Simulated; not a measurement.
**V_Sr-S_Cl in SrCl2 (Fm-3m), charge −2**

One charge state (−2) of a complex in SrCl2 (Fm-3m), run in a cell of 54 host atoms with 1 site emptied and S put on another atom's site.

Calculated with an electronic-structure code; plane-wave PAW DFT, PBEsol; relaxation and single points of a defect supercell at fixed charge in a uniform background.

### Step 1. Set-up

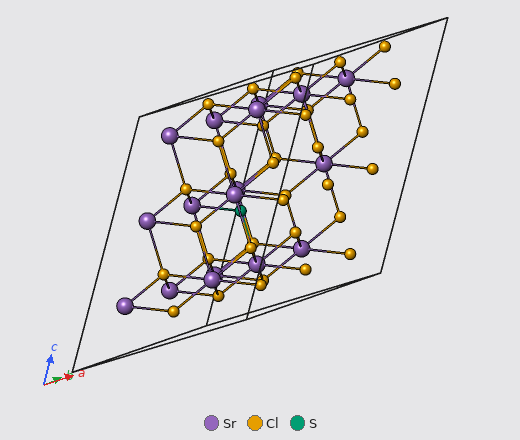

The cell as given, from a free direction (strontium purple, chlorine orange, sulfur teal). Bonds to atoms that aren't drawn are left out.

The cell holds 53 atoms: 17 Sr, 35 Cl and 1 S. Its edges and angles: a = 9.769 Å, b = 14.653 Å, c = 14.653 Å, α = 60.0°, β = 60.0°, γ = 60.0°. It derives from SrCl2 (space group Fm-3m). Nearest the centre at fractional (0.438, 0.292, 0.625): S5 at 1.50 Å, Cl36 at 2.86 Å, Cl42 at 2.86 Å, Cl18 at 2.86 Å, Cl8 at 3.76 Å, Sr34 at 3.76 Å, Cl32 at 3.76 Å, Sr40 at 3.76 Å. The cell carries charge −2.

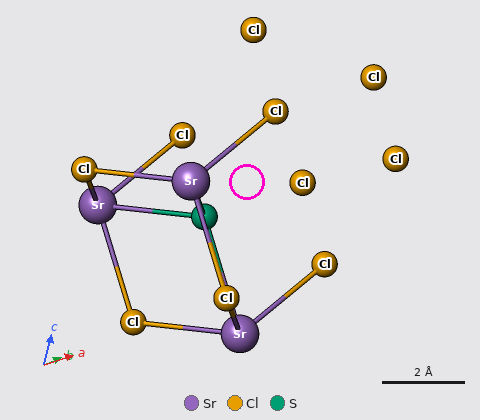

The atoms within 5 Å of the centre. A ring marks the centre wherever it is empty. Bonds to atoms that aren't drawn are left out.

Known beforehand: the electronic dielectric constant, 3.02, and the static one, 7.80, from a response run on this crystal (DFPT, PBEsol) at that run's own cell.

The cell's shortest repeat is 9.8 Å.

The total moment is held at 1 μB.

### Step 2. Relaxing the atoms, PBEsol

Each atom starts 0.05 Å or so off its site in a random direction: a symmetric start keeps its symmetry, and would miss off-centre moves and Jahn–Teller distortions. Forces are taken at one point at (¼, ¼, ¼). The cell holds 2 electrons more than the neutral one, with a uniform background that keeps it neutral on the whole. The electron count is odd, so at least one spin is unpaired; this run locks the moment at 1 μB.

The input, qm2_M1.relax/input.yaml:

```yaml
crystal:
  lattice:
    - [0.0, 6.90765922, 6.90765922]
    - [10.36148883, 0.0, 10.36148883]
    - [10.36148883, 10.36148883, 0.0]
  atoms:
    - { symbol: Sr, position: [0.0, 0.0, 0.0] }
    - { symbol: Cl, position: [0.375, 0.25, 0.25] }
    - { symbol: Cl, position: [0.125, 0.08333333, 0.08333333] }
    - { symbol: Sr, position: [0.0, 0.0, 0.33333333] }
    - { symbol: S, position: [0.375, 0.25, 0.58333333] }
    - { symbol: Cl, position: [0.125, 0.08333333, 0.41666667] }
    - { symbol: Sr, position: [0.0, 0.0, 0.66666667] }
    - { symbol: Cl, position: [0.375, 0.25, 0.91666667] }
    - { symbol: Cl, position: [0.125, 0.08333333, 0.75] }
    - { symbol: Sr, position: [0.0, 0.33333333, 0.0] }
    - { symbol: Cl, position: [0.375, 0.58333333, 0.25] }
    - { symbol: Cl, position: [0.125, 0.41666667, 0.08333333] }
    - { symbol: Sr, position: [0.0, 0.33333333, 0.33333333] }
    - { symbol: Cl, position: [0.375, 0.58333333, 0.58333333] }
    - { symbol: Cl, position: [0.125, 0.41666667, 0.41666667] }
    - { symbol: Sr, position: [0.0, 0.33333333, 0.66666667] }
    - { symbol: Cl, position: [0.375, 0.58333333, 0.91666667] }
    - { symbol: Cl, position: [0.125, 0.41666667, 0.75] }
    - { symbol: Sr, position: [0.0, 0.66666667, 0.0] }
    - { symbol: Cl, position: [0.375, 0.91666667, 0.25] }
    - { symbol: Cl, position: [0.125, 0.75, 0.08333333] }
    - { symbol: Sr, position: [0.0, 0.66666667, 0.33333333] }
    - { symbol: Cl, position: [0.375, 0.91666667, 0.58333333] }
    - { symbol: Cl, position: [0.125, 0.75, 0.41666667] }
    - { symbol: Sr, position: [0.0, 0.66666667, 0.66666667] }
    - { symbol: Cl, position: [0.375, 0.91666667, 0.91666667] }
    - { symbol: Cl, position: [0.125, 0.75, 0.75] }
    - { symbol: Sr, position: [0.5, 0.0, 0.0] }
    - { symbol: Cl, position: [0.875, 0.25, 0.25] }
    - { symbol: Cl, position: [0.625, 0.08333333, 0.08333333] }
    - { symbol: Sr, position: [0.5, 0.0, 0.33333333] }
    - { symbol: Cl, position: [0.875, 0.25, 0.58333333] }
    - { symbol: Cl, position: [0.625, 0.08333333, 0.41666667] }
    - { symbol: Sr, position: [0.5, 0.0, 0.66666667] }
    - { symbol: Cl, position: [0.875, 0.25, 0.91666667] }
    - { symbol: Cl, position: [0.625, 0.08333333, 0.75] }
    - { symbol: Sr, position: [0.5, 0.33333333, 0.0] }
    - { symbol: Cl, position: [0.875, 0.58333333, 0.25] }
    - { symbol: Cl, position: [0.625, 0.41666667, 0.08333333] }
    - { symbol: Sr, position: [0.5, 0.33333333, 0.33333333] }
    - { symbol: Cl, position: [0.875, 0.58333333, 0.58333333] }
    - { symbol: Cl, position: [0.625, 0.41666667, 0.41666667] }
    - { symbol: Cl, position: [0.875, 0.58333333, 0.91666667] }
    - { symbol: Cl, position: [0.625, 0.41666667, 0.75] }
    - { symbol: Sr, position: [0.5, 0.66666667, 0.0] }
    - { symbol: Cl, position: [0.875, 0.91666667, 0.25] }
    - { symbol: Cl, position: [0.625, 0.75, 0.08333333] }
    - { symbol: Sr, position: [0.5, 0.66666667, 0.33333333] }
    - { symbol: Cl, position: [0.875, 0.91666667, 0.58333333] }
    - { symbol: Cl, position: [0.625, 0.75, 0.41666667] }
    - { symbol: Sr, position: [0.5, 0.66666667, 0.66666667] }
    - { symbol: Cl, position: [0.875, 0.91666667, 0.91666667] }
    - { symbol: Cl, position: [0.625, 0.75, 0.75] }
  host:
    repeats: [2, 3, 3]
    atoms:
      - { symbol: Sr, position: [0.0, 0.0, 0.0] }
      - { symbol: Cl, position: [0.75, 0.75, 0.75] }
      - { symbol: Cl, position: [0.25, 0.25, 0.25] }
total_charge: -2
basis:
  ecutwfc: 420
  xc_grid: 2
hamiltonian:
  xc: pbesol
kpoints:
  mp_grid: { grid: [1, 1, 1], shift: [0.25, 0.25, 0.25] }
magnetization:
  spin_polarized: true
  initial_magnetization: 1
  spin_locking: { lock_magnetization: hard }
scf:
  occupations: { method: fixed }
  max_iter: 80
output:
  forces: true
  charged_corrections:
    epsilon: 3.02
    static_epsilon: 7.8
    defect_position: [0.4375, 0.291667, 0.625]
relax:
  f_tol: 0.02
  max_steps: 80
  random_displacement: { amplitude: 0.05, seed: 4150 }
checkpoint:
  write: "../qm2_M1.relax.run"
  compress: false
  write_wavefunctions: true
  write_every: 100000
```

On the command line:

```sh
dft run input.yaml --threads 4 --pin off --max-ram 14131MiB --backend cpu --events-out ev --progress --plain --runs-dir out
```

Numbers of over 12 decimals in the logs are rounded to 6 here.

The log of the run:

```text
[... repeated set-up lines and file paths are left out, and long positions are rounded to six places ...]
Engine: dft, x86_64-unknown-linux-gnu
Pseudopotentials: kind: paw
Pseudopotential: Sr, paw, valence charge 10, recommended cutoff 420 eV (normal), Sr.paw
Pseudopotential: Cl, paw, valence charge 7, recommended cutoff 420 eV (normal), Cl.paw
Pseudopotential: S, paw, valence charge 6, recommended cutoff 420 eV (normal), S.paw
Functional definition: PBEsol
  exchange = pbesol_x
  correlation = pbesol_c
Crystal: 53 atoms, lattice volume = 1483.219 Å³
Basis set: ecut = 420 eV, 29085 PW (Γ), exchange–correlation on 144×200×200 points (8 copies of the dense FFT grid, shifted against one another)
Bands: 265, of which v1, the nominal top of the filled ones, is band 212 counted from 1 (211 counted from 0)
Symmetry: 1 space group operations
k-points: 1
Non-local potential: Sr, projectors of the file, l = 0: 3, l = 1: 2, l = 2: 2
Non-local potential: Cl, projectors of the file, l = 0: 2, l = 1: 2, l = 2: 2
Non-local potential: S, projectors of the file, l = 0: 2, l = 1: 2, l = 2: 2
PAW form: soft (Blöchl's): semilocal exchange-correlation on the pseudo side does not see the compensation charge
PAW frozen core: Sr, regenerated for the run's functional, and the local potential with it (the file was generated under x = pbe(κ = 0.804, μ = 0.219515), c = pbe(β = 0.066725))
PAW frozen core: Cl, regenerated for the run's functional, and the local potential with it (the file was generated under x = pbe(κ = 0.804, μ = 0.219515), c = pbe(β = 0.066725))
PAW frozen core: S, regenerated for the run's functional, and the local potential with it (the file was generated under x = pbe(κ = 0.804, μ = 0.219515), c = pbe(β = 0.066725))
PAW one-centre angular grid: Sr, 110 points (default); XC on 64 Gauss nodes
PAW one-centre angular grid: Cl, 110 points (default); XC on 64 Gauss nodes
PAW one-centre angular grid: S, 110 points (default); XC on 64 Gauss nodes
Initial density: superposition of atomic densities (chi_scale 0.1, normalization cell, long waves kept (reshape's long-wave potential 0.28 eV rms))
Starting moments: Σ|m| = 1 μB on 53 of 53 sites
Initial wavefunctions: pseudopotential atomic-orbital guess
Functional: x = pbesol(κ = 0.804, μ = 0.123457), c = pbesol(β = 0.046)
SCF iter   1: F=—  HF=-97519.884132 eV  |F-HF|=—  |Δ(HF+E_count)|=         —  Δρ=2.37e-2 (↑2.24e-2 ↓2.37e-2)  dr2=7.06e1  dr2_m=8.36e-2  M=1.000 μB ∫|m|=1.029 μB  β_m=0.30  ethr=3.10e-3  ⟨swp⟩=12.0  Hψ=2156  notcnv=0  defer=102
preconditioner: auto → Resta (q_TF=auto, 2.214 Å⁻¹)  ε∞=3.8  [insulator: Δε(μ)=0.205 eV  Ē_g=9.804 eV  n_scr=280 (ndim 8)  ℏωp=16.3 eV  f_vac=0.020  ε∞_Penn≈3.8]
spin=Collinear: Resta preconditioning applied to the charge; magnetization (m = ρ↑ − ρ↓) channel mixes plain (no charge-response kernel on spin).
SCF iter   2: F=—  HF=-97504.903157 eV  |F-HF|=—  |Δ(HF+E_count)|=    1.50e1  Δρ=1.39e-2 (↑1.33e-2 ↓1.39e-2)  dr2=2.30e1  dr2_m=1.58e-1  M=1.000 μB ∫|m|=1.129 μB  β_m=0.47  ethr=3.10e-3  ⟨swp⟩=6.0  Hψ=1042  notcnv=0  defer=101
SCF iter   3: F=—  HF=-97497.096537 eV  |F-HF|=—  |Δ(HF+E_count)|=    7.81e0  Δρ=4.84e-3 (↑4.60e-3 ↓4.84e-3)  dr2=3.13e0  dr2_m=2.54e-2  M=1.000 μB ∫|m|=1.076 μB  β_m=0.54  ethr=3.10e-3  ⟨swp⟩=4.5  Hψ=1003  notcnv=0  defer=98
SCF iter   4: F=—  HF=-97496.273218 eV  |F-HF|=—  |Δ(HF+E_count)|=   8.23e-1  Δρ=2.48e-3 (↑2.43e-3 ↓2.48e-3)  dr2=5.68e-1  dr2_m=3.25e-3  M=1.000 μB ∫|m|=1.101 μB  β_m=0.77  ethr=7.41e-4  ⟨swp⟩=4.0  Hψ=1228  notcnv=0  defer=103
SCF iter   5: F=—  HF=-97496.261400 eV  |F-HF|=—  |Δ(HF+E_count)|=   1.18e-2  Δρ=5.06e-4 (↑4.99e-4 ↓5.06e-4)  dr2=3.30e-2  dr2_m=4.45e-5  M=1.000 μB ∫|m|=1.087 μB  β_m=0.86  ethr=1.34e-4  ⟨swp⟩=3.0  Hψ=801  notcnv=0  defer=103
SCF iter   6: F=—  HF=-97496.294042 eV  |F-HF|=—  |Δ(HF+E_count)|=   3.26e-2  Δρ=2.17e-4 (↑2.02e-4 ↓2.17e-4)  dr2=4.40e-3  dr2_m=1.33e-5  M=1.000 μB ∫|m|=1.085 μB  β_m=0.93  ethr=7.81e-6  ⟨swp⟩=6.0  Hψ=758  notcnv=0  defer=103
SCF iter   7: F=—  HF=-97496.303962 eV  |F-HF|=—  |Δ(HF+E_count)|=   9.92e-3  Δρ=6.80e-5 (↑6.80e-5 ↓6.61e-5)  dr2=4.70e-4  dr2_m=9.67e-7  M=1.000 μB ∫|m|=1.084 μB  β_m=0.95  ethr=1.04e-6  ⟨swp⟩=3.0  Hψ=768  notcnv=0  defer=103
SCF iter   8: F=—  HF=-97496.305427 eV  |F-HF|=—  |Δ(HF+E_count)|=   1.47e-3  Δρ=1.66e-5 (↑1.58e-5 ↓1.66e-5)  dr2=2.15e-5  dr2_m=2.30e-7  M=1.000 μB ∫|m|=1.084 μB  β_m=0.97  ethr=1.11e-7  ⟨swp⟩=3.0  Hψ=733  notcnv=0  defer=103
SCF iter   9: F=—  HF=-97496.305552 eV  |F-HF|=—  |Δ(HF+E_count)|=   1.25e-4  Δρ=6.29e-6 (↑4.80e-6 ↓6.29e-6)  dr2=2.67e-6  dr2_m=5.66e-8  M=1.000 μB ∫|m|=1.084 μB  β_m=0.94  ethr=2.36e-9  ⟨swp⟩=5.0  Hψ=1782  notcnv=0
SCF iter  10: F=-97496.305556 eV  HF=-97496.305555 eV  |F-HF|=1.21e-7  |Δ(HF+E_count)|=   3.17e-6  Δρ=1.98e-6 (↑1.98e-6 ↓1.86e-6)  dr2=3.42e-7  dr2_m=3.18e-9  M=1.000 μB ∫|m|=1.084 μB  ethr=6.32e-10  ⟨swp⟩=2.0  Hψ=1478  notcnv=0
SCF 1 converged in 10 iterations: F = -97496.305556 eV  dr2 = 3.42e-7
  greatest PAW one-centre occupation: 0.986 electrons in one spin orbital (limit 2), on the Sr atom at site 33 (counted from 0), in its partial waves of l = 0
relax step   1: F+E_penalty+E_count = -97496.30555551 eV  Δ(F+E_penalty+E_count) = +0.000e0 eV  max|allowed force component| = 7.028e-1 eV/Å  Δτ_max = 0.0000 Å  (10 SCF iters, dr2 threshold 1.00e-5 eV, accepted)
[... the SCF cycles and remarks between the steps are left out from here to the last step ...]
relax step   2: F+E_penalty+E_count = -97496.88973570 eV  Δ(F+E_penalty+E_count) = -5.842e-1 eV  max|allowed force component| = 4.764e-1 eV/Å  Δτ_max = 0.1974 Å  (8 SCF iters, dr2 threshold 3.09e-5 eV, accepted)
relax step   3: F+E_penalty+E_count = -97497.15684683 eV  Δ(F+E_penalty+E_count) = -2.671e-1 eV  max|allowed force component| = 6.483e-2 eV/Å  Δτ_max = 0.0879 Å  (6 SCF iters, dr2 threshold 1.42e-5 eV, accepted)
relax step   4: F+E_penalty+E_count = -97497.16823231 eV  Δ(F+E_penalty+E_count) = -1.139e-2 eV  max|allowed force component| = 2.615e-2 eV/Å  Δτ_max = 0.0373 Å  (7 SCF iters, accepted)
relax step   5: F+E_penalty+E_count = -97497.17031112 eV  Δ(F+E_penalty+E_count) = -2.079e-3 eV  max|allowed force component| = 3.034e-2 eV/Å  Δτ_max = 0.0215 Å  (7 SCF iters, accepted)
SCF iter   1: F=—  HF=-97497.170902 eV  |F-HF|=—  |Δ(HF+E_count)|=         —  Δρ=1.36e-4 (↑1.25e-4 ↓1.36e-4)  dr2=1.42e-3  dr2_m=1.72e-5  M=1.000 μB ∫|m|=1.081 μB  β_m=0.30  ethr=1.93e-6  ⟨swp⟩=5.5  Hψ=1181  notcnv=0  defer=103
SCF iter   2: F=—  HF=-97497.170689 eV  |F-HF|=—  |Δ(HF+E_count)|=   2.13e-4  Δρ=8.98e-5 (↑8.14e-5 ↓8.98e-5)  dr2=5.47e-4  dr2_m=8.78e-6  M=1.000 μB ∫|m|=1.081 μB  β_m=0.54  ethr=3.37e-7  ⟨swp⟩=2.0  Hψ=859  notcnv=0  defer=102
SCF iter   3: F=—  HF=-97497.170560 eV  |F-HF|=—  |Δ(HF+E_count)|=   1.29e-4  Δρ=1.84e-5 (↑1.70e-5 ↓1.84e-5)  dr2=1.15e-5  dr2_m=4.72e-7  M=1.000 μB ∫|m|=1.081 μB  β_m=0.71  ethr=1.29e-7  ⟨swp⟩=3.0  Hψ=808  notcnv=0  defer=101
SCF iter   4: F=—  HF=-97497.170830 eV  |F-HF|=—  |Δ(HF+E_count)|=   2.70e-4  Δρ=3.48e-6 (↑3.09e-6 ↓3.48e-6)  dr2=7.22e-7  dr2_m=3.39e-8  M=1.000 μB ∫|m|=1.081 μB  β_m=0.72  ethr=2.73e-9  ⟨swp⟩=2.0  Hψ=829  notcnv=0  defer=98
iter 5 did not close the SCF: its close was put off for a magnetic moment that had not settled (scf_convergence_deferred on its scf_iter line)
SCF iter   5: F=-97497.170831 eV  HF=-97497.170830 eV  |F-HF|=6.45e-8  |Δ(HF+E_count)|=   2.81e-7  Δρ=1.53e-6 (↑1.14e-6 ↓1.53e-6)  dr2=8.96e-8  dr2_m=7.72e-9  M=1.000 μB ∫|m|=1.081 μB  β_m=0.86  ethr=2.36e-11  ⟨swp⟩=5.0  Hψ=1681  notcnv=0
iter 6 did not close the SCF: its close was put off for a magnetic moment that had not settled (scf_convergence_deferred on its scf_iter line)
SCF iter   6: F=-97497.170831 eV  HF=-97497.170831 eV  |F-HF|=5.60e-9  |Δ(HF+E_count)|=   8.29e-8  Δρ=4.63e-7 (↑2.61e-7 ↓4.63e-7)  dr2=7.36e-9  dr2_m=8.94e-10  M=1.000 μB ∫|m|=1.081 μB  β_m=0.93  ethr=2.12e-11  ⟨swp⟩=2.0  Hψ=1660  notcnv=0
SCF iter   7: F=-97497.170831 eV  HF=-97497.170831 eV  |F-HF|=4.37e-10  |Δ(HF+E_count)|=   7.74e-9  Δρ=1.43e-7 (↑9.45e-8 ↓1.43e-7)  dr2=9.58e-10  dr2_m=7.99e-11  M=1.000 μB ∫|m|=1.081 μB  ethr=1.74e-12  ⟨swp⟩=1.0  Hψ=1284  notcnv=0
SCF 6 converged in 7 iterations: F = -97497.170831 eV  dr2 = 9.58e-10
relax step   6: F+E_penalty+E_count = -97497.17083055 eV  Δ(F+E_penalty+E_count) = -5.194e-4 eV  max|allowed force component| = 5.413e-3 eV/Å  Δτ_max = 0.0127 Å  (7 SCF iters, accepted)
NSCF: frozen V_eff on 1 k-points
the band table was solved once a step of the walk had ended and its energy, with any forces and stress, was formed, with the checks that follow a solve (2787 applications of the Hamiltonian). They found nothing against the state; [...]
SCF converged after 7 iterations
Stability checked in part: among states of this total moment the steps that led to this state did not find it unstable. No probe was made; neither looks for a lower state of another moment (fixed_total_moment; see scf.lower_state_search)
Magnetization: 1.0000 μB (212.0000 up, 211.0000 down)
Absolute magnetization: 1.0793 μB (∫|ρ↑−ρ↓|, with the PAW one-centre terms)
Spin contamination: 0.0033 ħ² per cell (⟨S²⟩ above its minimum at these occupations)
Per-site moments (μB) at R_I (Å): [(0.000522452, 1.207383), (5.949541378659289e-5, 1.231298), (2.1989882599582336e-5, 1.220845), [... 50 left out ...]
Free energy (F): -97497.170831 eV
Harris-Foulkes:  -97497.170831 eV  (|F-HF|=4.37e-10)
Internal energy: -97497.170831 eV  (E = F + TS)
E sigma→0 (E₀):  -97497.170831 eV
Fermi energy:    4.044273 (↑ 3.781381, ↓ 4.044273) eV
--- Per-component energies (eV) ---
  E_band       = -2545.964610
  E_kinetic    = 9949.554356
  E_local      = -21177.441929  (includes V_loc(G=0)·N_el)
  E_nonlocal   = 4501.639828
  E_hartree    = 5964.837882
  E_xc         = -6758.972934
  E_vxc        = -7127.756831  (∫ρ·V_xc dr)
  E_paw        = -68006.362845  (= ΣΔE_a)
  E_vpaw       = -621.639265  (= ΣTr[D̂ρ^β])
  E_aug_tail   = 0.003266  (compensation charges beyond the density's cutoff)
  E_ewald      = -21975.519435
  E_core_change = 5.090979  (= ΣΔE_core)
  E_smearing   = -0.000000  (= −TS)
  E_closure    = -0.000000  (closes the sum)
  E_deformation_potential = -23.036969  (in the stress; not in F)
  Σ components = -97497.170831   (vs F -97497.170831, Δ=0.00e0)
--- Forces (eV/Å), atoms counted from 1 ---
  atom   1  Sr     0.00128796     0.00246354    -0.00138198
  atom   2  Cl     0.00032864     0.00095649    -0.00056851
  [... 2 atoms left out ...]
  atom   5  S     -0.00541388     0.00418064     0.00382986
  [... 2 atoms left out ...]
  atom   8  Cl    -0.00003297     0.00018084     0.00092973
  [... 5 atoms left out ...]
  atom  14  Cl    -0.00000921     0.00100065     0.00036267
  [... 1 atom left out ...]
  atom  16  Sr     0.00456831    -0.00330076    -0.00308564
  [... 1 atom left out ...]
  atom  18  Cl    -0.00195100    -0.00155585    -0.00164106
  [... 13 atoms left out ...]
  atom  32  Cl    -0.00049447     0.00071218     0.00056039
  [... 1 atom left out ...]
  atom  34  Sr     0.00117612     0.00017113    -0.00063348
  [... 1 atom left out ...]
  atom  36  Cl    -0.00074377    -0.00229525     0.00085777
  [... 3 atoms left out ...]
  atom  40  Sr     0.00136986    -0.00091200     0.00051668
  [... 1 atom left out ...]
  atom  42  Cl    -0.00052695     0.00074396    -0.00209619
  [... 11 atoms left out ...]
  max |Σ_I F_I| component: 2.54e-5 eV/Å
--- Charged-cell corrections in eV (Makov–Payne, q = -2.000 e, ε = 7.800) ---
  F (periodic)     = -97497.170831  (uncorrected; the corrections below are reported, never added to it)
  E_corr1          = +0.907918  (monopole, q²α_M/2εL)
  F Makov-Payne    = -97496.262913  (F + E_corr1; no measured alignment; for a localised charge, not one spread in a band: unchecked)
  no potential alignment in this run, which stands beside a crystal: run the host's input off dft write-host-input, and read the two finished runs by dft place-levels (neither reads a slab, a wire or a sheet, whose cell leaves a vacuum)
--- Band table (eV) ---
  k-point 0 ↑: bands = ["-29.8193", "-29.8055", "-29.7972", "-29.7705", [... 257 left out ...] "10.3510", "10.4261", "10.4328", "10.4502"]
  k-point 0 ↓: bands = ["-29.8193", "-29.8055", "-29.7969", "-29.7705", [... 257 left out ...] "10.3572", "10.4303", "10.4352", "10.4557"]
--- Relaxed structure (6 steps of the walk, 6 accepted, 0 SCFs on fresh bases) ---
  F+E_penalty+E_count = -97497.17083055 eV   max|allowed force component| = 5.413e-3 eV/Å
  atoms:
    - { symbol: Sr, position: [8.982022666768506e-5, -0.001450, 0.000860] }
    - { symbol: Cl, position: [0.374339, 0.249704, 0.250477] }
    [... 2 atoms left out ...]
    - { symbol: S, position: [0.366267, 0.245573, 0.579638] }
    [... 2 atoms left out ...]
    - { symbol: Cl, position: [0.368018, 0.245517, 0.931009] }
    [... 5 atoms left out ...]
    - { symbol: Cl, position: [0.368020, 0.596932, 0.579583] }
    [... 1 atom left out ...]
    - { symbol: Sr, position: [-0.004429, 0.335194, 0.669272] }
    [... 1 atom left out ...]
    - { symbol: Cl, position: [0.105914, 0.420462, 0.754526] }
    [... 13 atoms left out ...]
    - { symbol: Cl, position: [0.897677, 0.245440, 0.579512] }
    [... 1 atom left out ...]
    - { symbol: Sr, position: [0.503268, 0.000962, 0.668670] }
    [... 1 atom left out ...]
    - { symbol: Cl, position: [0.630606, 0.072180, 0.753798] }
    [... 3 atoms left out ...]
    - { symbol: Sr, position: [0.503279, 0.334582, 0.335035] }
    [... 1 atom left out ...]
    - { symbol: Cl, position: [0.630616, 0.419717, 0.406245] }
    [... 11 atoms left out ...]
```

Run time: 2 min. Hardware: 4 threads of Intel Xeon Platinum 8488C (Sapphire Rapids), shared host; peak memory 4.2 GiB.

(Continued in part 2 of 2.)

[Logs are printed without paths, hosts, clocks, repeated set-up lines and the standing remarks that a program may print on its own settings, such as how far it seeks lower states.]

[Hosts, paths, dates, database ids (printed as entryN), source tags and the programs' standing remarks are cut or masked in the printed files.]

[A defect's name tells the site on which it was built; relaxed atoms can leave that site.]

[For some hosts the program warned that the k-mesh of the response run may be too coarse for force constants and the static dielectric constant; such warnings are not shown here.]
